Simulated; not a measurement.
# CH₆BClSi: inputs that go wrong

3 inputs were typed for CH₆BClSi. Each is run as it stands; the log then has to tell whether the result can be used.

Method: the settings change from run to run; program: unnamed code, Gaussian basis.

### 1 The relaxed structure

An earlier PBE0-D4 in a triple-zeta def2 set relaxation fixed the geometry.

10 atoms, charge 0, spin multiplicity 1.

Atoms are counted from 1 here; the program's logs count them from 0.

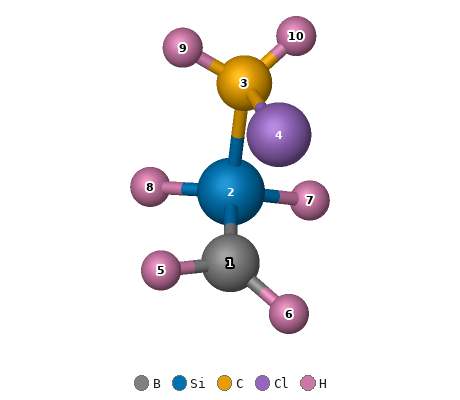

The geometry (boron grey, silicon blue, carbon amber, chlorine purple, hydrogen pink); atoms are numbered from 1 in the order of the file.

### 2 Attempt 1

File in.yaml:

```yaml
crystal:
  periodic: [false, false, false]
  atoms:
    - {symbol: B, position_ang: [-0.552462, 1.433021, -0.018696]}
    - {symbol: Si, position_ang: [-0.687194, -0.510683, -0.539848]}
    - {symbol: C, position_ang: [0.976161, -0.880209, 0.338674]}
    - {symbol: Cl, position_ang: [1.042331, 0.651957, 1.320965]}
    - {symbol: H, position_ang: [0.093368, 2.156883, -0.721600]}
    - {symbol: H, position_ang: [-1.319112, 1.941909, 0.745070]}
    - {symbol: H, position_ang: [-1.742030, -1.336419, 0.113057]}
    - {symbol: H, position_ang: [-0.621675, -0.928875, -1.969310]}
    - {symbol: H, position_ang: [1.856532, -0.865904, -0.301852]}
    - {symbol: H, position_ang: [1.037281, -1.712782, 1.036541]}
basis:
  gaussian: {orbitals: LANL2DZ, point_charges: [{charge: -1.00, position_ang: [5.211, 0.282, -0.501]}]}
hamiltonian: {xc: {name: B2PLYP}}
output: {forces: true}
```

Launch:

```sh
$ dft run in.yaml --threads 2 --pin off --events-out ev --progress --plain --max-ram 4352MiB
```

What it wrote:

```text
Error: <dir> can't be read: No such file or directory (os error 2)
```

Wall time 0.05 s (2 threads of Arm Neoverse V2, shared host).

**Diagnosis.** The program refused the input before any cycle. Its message: «<dir> can't be read: No such file or directory (os error 2)» No basis of that name is known. What to do: choose a basis that the program's library holds for every element.

### 3 Attempt 2

File in.yaml:

```yaml
crystal:
  periodic: [false, false, false]
  atoms:
    - {symbol: B, position_ang: [-0.552462, 1.433021, -0.018696]}
    - {symbol: Si, position_ang: [1.026161, -0.830209, 0.388674]}
    - {symbol: C, position_ang: [0.976161, -0.880209, 0.338674]}
    - {symbol: Cl, position_ang: [1.042331, 0.651957, 1.320965]}
    - {symbol: H, position_ang: [0.093368, 2.156883, -0.721600]}
    - {symbol: H, position_ang: [-1.319112, 1.941909, 0.745070]}
    - {symbol: H, position_ang: [-1.742030, -1.336419, 0.113057]}
    - {symbol: H, position_ang: [-0.621675, -0.928875, -1.969310]}
    - {symbol: H, position_ang: [1.856532, -0.865904, -0.301852]}
    - {symbol: H, position_ang: [1.037281, -1.712782, 1.036541]}
basis:
  gaussian: {orbitals: aug-pcseg-2}
hamiltonian: {xc: {name: B97}}
scf: {lower_state_search: off}
output: {forces: true}
```

Launched as before.

What it wrote:

```text
Functional definition: B97
  name "B97"
  cite "Becke, J. Chem. Phys. 107, 8554 (1997) doi:10.1063/1.475007"
  parameter cx = 0.1943
  parameter cx0 = 0.8094
  parameter cx1 = 0.5073
  parameter cx2 = 0.7481
  parameter css0 = 0.1737
  parameter css1 = 2.3487
  parameter css2 = -2.4868
  parameter cos0 = 0.9454
  parameter cos1 = 0.7471
  parameter cos2 = -4.5961
  exchange = spin_sum(e_x_unif_s*poly(b97_u_x, cx0, cx1, cx2)) + cx*exact_x
  correlation = spin_sum(e_c_pw_same_spin*poly(b97_u_same, css0, css1, css2))
      + integral(e_c_pw_opposite_spin*poly(b97_u_opposite, cos0, cos1, cos2))
these checks for a lower state are left out or cut short: stability, starts, cluster_reference, orbital_swaps, neighbouring_geometries, increment
1445 factors; their error is unknown
mean field evaluation 1: about -13654.5309 eV, gradient 3.4e2 eV
mean field evaluation 2: about -12724.2717 eV, gradient 3.2e2 eV
mean field evaluation 4: about -12743.5993 eV, gradient 6.9e2 eV
mean field evaluation 8: about -13838.4183 eV, gradient 1.7e1 eV
mean field evaluation 16: about -13840.4288 eV, gradient 2.8e-4 eV
a density is far from that of the atoms, so the factors are made again for it
2221 factors; integrals over basis functions are off by at most 8.1e-4 eV
mean field -13840.42994002 eV, -508.6264189152 hartree, gradient 2.0e-6 eV, S^2 0.000000; 0 other end points of the search recorded, 1 dependent functions left out
the calculation of the forces begins
reference -13840.43001925 eV, -508.6264218269 hartree; 24, 24 occupied and 305, 305 virtual orbitals, 2221 factors
Total energy: -13840.43001925 eV, -508.6264218269 hartree
Atom 0 at    -0.552462     1.433021    -0.018696 Å, force     0.179560    -1.357605     1.599642 eV/Å
Atom 1 at     1.026161    -0.830209     0.388674 Å, force 80962.510063 81020.762104 80998.467838 eV/Å
Atom 2 at     0.976161    -0.880209     0.338674 Å, force -80982.570201 -81006.942172 -81004.866673 eV/Å
Atom 3 at     1.042331     0.651957     1.320965 Å, force     4.633619    -5.233336    -0.336310 eV/Å
Atom 4 at     0.093368     2.156883    -0.721600 Å, force    -0.213189    -0.802794    -0.773916 eV/Å
Atom 5 at    -1.319112     1.941909     0.745070 Å, force    -0.068786    -0.616210    -0.599855 eV/Å
Atom 6 at    -1.742030    -1.336419     0.113057 Å, force     1.895939     1.785095    -0.116007 eV/Å
Atom 7 at    -0.621675    -0.928875    -1.969310 Å, force     0.985578    -0.478723     0.632551 eV/Å
Atom 8 at     1.856532    -0.865904    -0.301852 Å, force     7.996038    -0.293310    -1.164380 eV/Å
Atom 9 at     1.037281    -1.712782     1.036541 Å, force     4.651379    -6.823048     7.157108 eV/Å
Dipole moment:     0.945236     0.231319     0.991295 e Å
Checks for a lower state left out: stability, starts, cluster_reference, orbital_swaps, neighbouring_geometries, increment
```

Run time: 84 s. Hardware: 2 threads of Arm Neoverse V2, shared host; peak memory 1.6 GiB.

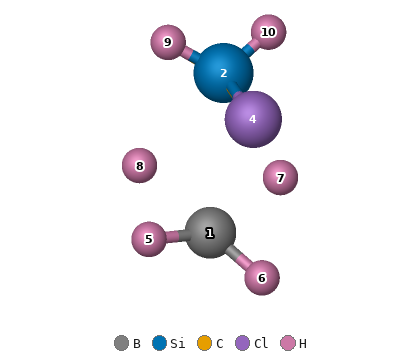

The geometry of this input.

What is wrong: The run converged, but a converged run isn't a right one. One atom was put on top of another. The shortest distance is 0.09 Å (Si2–C3), against 1.09 Å in the relaxed molecule. Its energy is no property of the relaxed molecule. Fix: restore the atom's position.

### 4 Attempt 3

File in.yaml:

```yaml
crystal:
  periodic: [false, false, false]
  atoms:
    - {symbol: B, position_ang: [-0.552462, 1.433021, -0.018696]}
    - {symbol: Si, position_ang: [-0.687194, -0.510683, -0.539848]}
    - {symbol: C, position_ang: [0.976161, -0.880209, 0.338674]}
    - {symbol: Cl, position_ang: [1.042331, 0.651957, 1.320965]}
    - {symbol: H, position_ang: [0.093368, 2.156883, -0.721600]}
    - {symbol: H, position_ang: [-1.319112, 1.941909, 0.745070]}
    - {symbol: H, position_ang: [-1.742030, -1.336419, 0.113057]}
    - {symbol: H, position_ang: [-0.621675, -0.928875, -1.969310]}
    - {symbol: H, position_ang: [1.856532, -0.865904, -0.301852]}
    - {symbol: H, position_ang: [1.037281, -1.712782, 1.036541]}
basis:
  gaussian: {orbitals: 6-31G}
hamiltonian: {xc: {name: HF}}
correlation: {method: mp2, frozen_orbitals: {B: 0}}
```

Same command.

What it wrote:

```text
Functional definition: HF
  name "HF"
  cite "Fock, Z. Phys. 61, 126 (1930) doi:10.1007/BF01340294"
  parent pbe
  exchange = exact_x
  correlation = 0
Error: "frozen_orbitals" has no count for Si
```

Run time: 0.05 s. Hardware: 2 threads of Arm Neoverse V2, shared host.

Diagnosis: The program refused the input. Frozen orbitals are typed for one element alone, and the program wants a count for each. Fix: leave frozen_orbitals out, or give every element a count that its core really has.

### 5 Summary

```csv
attempt,level,ended,cause,time
1,B2PLYP/LANL2DZ,refused,no basis of that name is known,0.05 s
2,B97/aug-pcseg-2,converged,one atom was put on top of another,84 s
3,MP2/6-31G,refused,"frozen orbitals are typed for one element alone, and the program wants a count for each",0.05 s
```

2 refused, 1 converged. A refusal costs next to no computing time. The dangerous case is the input that converges on a wrong geometry, charge, spin, basis or grid: often only a look at the input shows it.
